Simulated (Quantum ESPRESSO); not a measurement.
# KFeF3: exchange couplings by hand from total energies

Aim: get Heisenberg couplings of KFeF3 from the energies of collinear orders, with pencil and paper, and test them on an order left out of the fit.

Method: LDA; plane waves with GBRV 1.5 LDA potentials, no spin-orbit coupling, in Quantum ESPRESSO 7.5.

### 1. Starting point

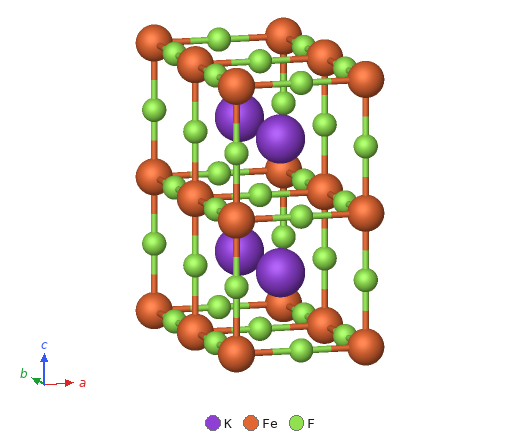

The cell as given, slightly off an axis (potassium purple, iron orange, fluorine green). 1×2×2 cells are drawn. Some periodic images of atoms are drawn too.

The cell comes from the Crystallography Open Database.

### 2. The parallel order

All energies count from this run.

File pw.in:

```
&CONTROL
  calculation = 'scf'
  prefix = 'pwscf'
  outdir = './tmp'
  pseudo_dir = './pseudo'
  disk_io = 'nowf'
/
&SYSTEM
  ibrav = 0
  nat = 5
  ntyp = 3
  ecutwfc = 40
  ecutrho = 280
  nbnd = 34
  occupations = 'smearing'
  smearing = 'fd'
  degauss = 0.00367493
  nspin = 2
  starting_magnetization(1) = 0
  starting_magnetization(2) = 0.25
  starting_magnetization(3) = 0
/
&ELECTRONS
  conv_thr = 1d-08
  electron_maxstep = 150
  mixing_beta = 0.3
/
ATOMIC_SPECIES
K      39.0983 k_lda_v1.4.uspp.F.UPF
Fe     55.8450 fe_lda_v1.5.uspp.F.UPF
F      18.9984 f_lda_v1.4.uspp.F.UPF
CELL_PARAMETERS angstrom
   4.1198000000    0.0000000000    0.0000000000
   0.0000000000    4.1198000000    0.0000000000
   0.0000000000    0.0000000000    4.1198000000
ATOMIC_POSITIONS crystal
K       0.5000000000    0.5000000000    0.5000000000
Fe      0.0000000000    0.0000000000    0.0000000000
F       0.5000000000    0.0000000000    0.0000000000
F       0.0000000000    0.5000000000    0.0000000000
F       0.0000000000    0.0000000000    0.5000000000
K_POINTS automatic
6 6 6 0 0 0
```

Run with:

```sh
OMP_NUM_THREADS=1 mpirun -n 4 pw.x -nk 4 -in pw.in > pw.out
```

The program printed:

```text
Program PWSCF v.7.5 starts
     [... lines left out ...]
     number of atoms/cell      =            5
     [... lines left out ...]
     number of electrons       =        46.00
     number of Kohn-Sham states=           34
     kinetic-energy cutoff     =      40.0000  Ry
     charge density cutoff     =     280.0000  Ry
     scf convergence threshold =      1.0E-08
     [... lines left out ...]
     48 Sym. Ops., with inversion, found
     [... lines left out ...]
     number of k points=    20  Fermi-Dirac smearing, width (Ry)=  0.0037
     [... lines left out ...]
     iteration # 10     ecut=    40.00 Ry     beta= 0.30
     [... lines left out ...]
     Magnetic moment per site  (integrated on atomic sphere of radius R)
     atom   1 (R=0.292)  charge=  7.6670  magn= -0.0019
     atom   2 (R=0.206)  charge= 13.3393  magn=  3.3983
     atom   3 (R=0.206)  charge=  6.5857  magn=  0.0971
     atom   4 (R=0.206)  charge=  6.5857  magn=  0.0971
     atom   5 (R=0.206)  charge=  6.5857  magn=  0.0971
     [... lines left out ...]
     the Fermi energy is     7.6578 ev
!    total energy              =    -453.29096930 Ry
     estimated scf accuracy    <          9.5E-09 Ry
     smearing contrib. (-TS)   =      -0.00242480 Ry
     [... lines left out ...]
     total magnetization       =     4.00 Bohr mag/cell
     absolute magnetization    =     4.02 Bohr mag/cell
     convergence has been achieved in  10 iterations
   JOB DONE.
```

It took 9.7 s on 4 MPI ranks of Arm Neoverse V2, shared host; peak memory 0.43 GiB.

Spin moment in the atom's sphere by atom:

| atom | spin moment in the atom's sphere (μB) |
| --- | --- |
| K1 | 0.00 |
| Fe2 | 3.40 |
| F3 | 0.10 |
| F4 | 0.10 |
| F5 | 0.10 |

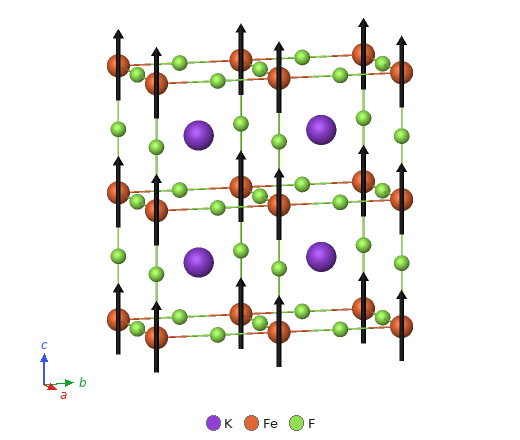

Spin moment in the atom's sphere as arrows, the longest 3.40 μB. Up and down stand for the sign. Arrows give size and sign along the axis of quantisation, drawn up and down the page. 1×2×2 cells are drawn. Some periodic images of atoms are drawn too.

This step gave:

| Quantity | Value |
| --- | --- |
| smearing term TS | 0.03299 eV |
| magnetization | 4 μB |
| absolute magnetization | 4.02 μB |
| final state | ferromagnetic |

### 3. The orders used for the fit

The other orders were run with the same settings, on meshes that hold the same points. Free energies are divided by the number of Fe atoms; q is in fractions of the reciprocal vectors of the first run's cell.

| order | atoms | mesh | free energy (eV) | eV per Fe | largest moment (μB) |
| --- | --- | --- | --- | --- | --- |
| F + | 5 | 6×6×6 | -6167.3378 | -6167.3378 | 3.40 |
| AF q=(1/2,1/2,1/2) +- | 10 | 3×6×6 | -12334.6258 | -6167.3129 | 3.29 |

### 4. Counting neighbours

With E = −Σ J e_i·e_j over ordered pairs of unit vectors, turning a neighbour from parallel to opposed costs 2J a Fe atom. So an order lies 2 Σ n J over the parallel one, n being the opposed neighbours in each shell.

| shell | distance (Å) | neighbours | opposed in AF q=(1/2,1/2,1/2) +- | opposed in AF q=(0,1/2,1/2) +- |
| --- | --- | --- | --- | --- |
| J1 | 4.12 | 6 | 6 | 4 |
| J2 | 5.83 | 12 | 0 | 8 |

Only J1 is kept, as an effective coupling that takes up all reversed shells.

### 5. Solving

```
2 × 6 × J1 = +24.9 meV    (AF q=(1/2,1/2,1/2) +-)
J1 = +2.07 meV
```

### 6. The test

The couplings now give the orders that were left out:

```
2 × 4 × (+2.07) = +16.6 meV    (AF q=(0,1/2,1/2) +-)
```

The runs themselves:

| order | atoms | mesh | free energy (eV) | eV per Fe | largest moment (μB) | over the parallel order (meV) | foretold (meV) |
| --- | --- | --- | --- | --- | --- | --- | --- |
| AF q=(0,1/2,1/2) +- | 10 | 6×3×6 | -12334.6759 | -6167.3379 | 3.33 | -0.1 | +16.6 |

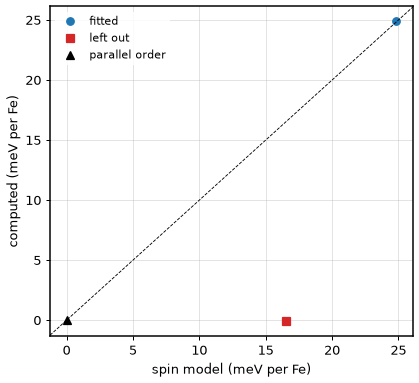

Computed energies of the orders against the model; the dashed line marks agreement.

### 7. One more shell

One way to take up the miss is the next shell. Both differences then fix both couplings, and no order is left for a test.

```
2 × 6 × J1 = +24.9 meV    (AF q=(1/2,1/2,1/2) +-)
2 × 4 × J1 + 2 × 8 × J2 = -0.1 meV    (AF q=(0,1/2,1/2) +-)
J1 = +2.07 meV
J2 = -1.04 meV
```

### 8. Outcome

```yaml
effective_j1_fe_fe_at_4p12_a: 2.07 meV
largest_miss_on_the_orders_left_out: 17 meV
j1_with_two_shells: 2.07 meV
j2_with_two_shells: -1.04 meV
```

**Reading.** The model misses the order left out by 17 meV, 67 % of the largest energy difference, so it fails: these couplings alone don't describe the crystal. With the next shell added the couplings are J1 = +2.07 and J2 = -1.04 meV, untested. The largest moment changes by 3.1 % between the orders. Shells that were dropped are folded into the couplings or show in the miss. The smearing terms TS of the orders run from 33 to 94 meV a seeded atom, so the differences would change at a smaller width: an order with a larger TS is lowered more by the smearing. No Hubbard term acts here. In such compounds local and semilocal functionals without one often delocalise the d electrons, and can shrink or lose moments and miss the size, sign and order of the couplings. The smearing term is large for its width, so states at the Fermi level are partly filled: at this level the cell is a metal or has a gap of a few widths at most.

[Logs and program files are shortened in this print: banners, set-up blocks, solver, clock and traceback lines can be left out without a mark of their own.]

[Logs are printed without paths, hosts, clocks, repeated set-up lines and the standing remarks that a program may print on its own settings, such as how far it seeks lower states.]

[Hosts, paths, dates, database ids (printed as entryN), source tags and the programs' standing remarks are cut or masked in the printed files.]

[Where a cell is said to come from a database of computed structures, the database is the Materials Project.]
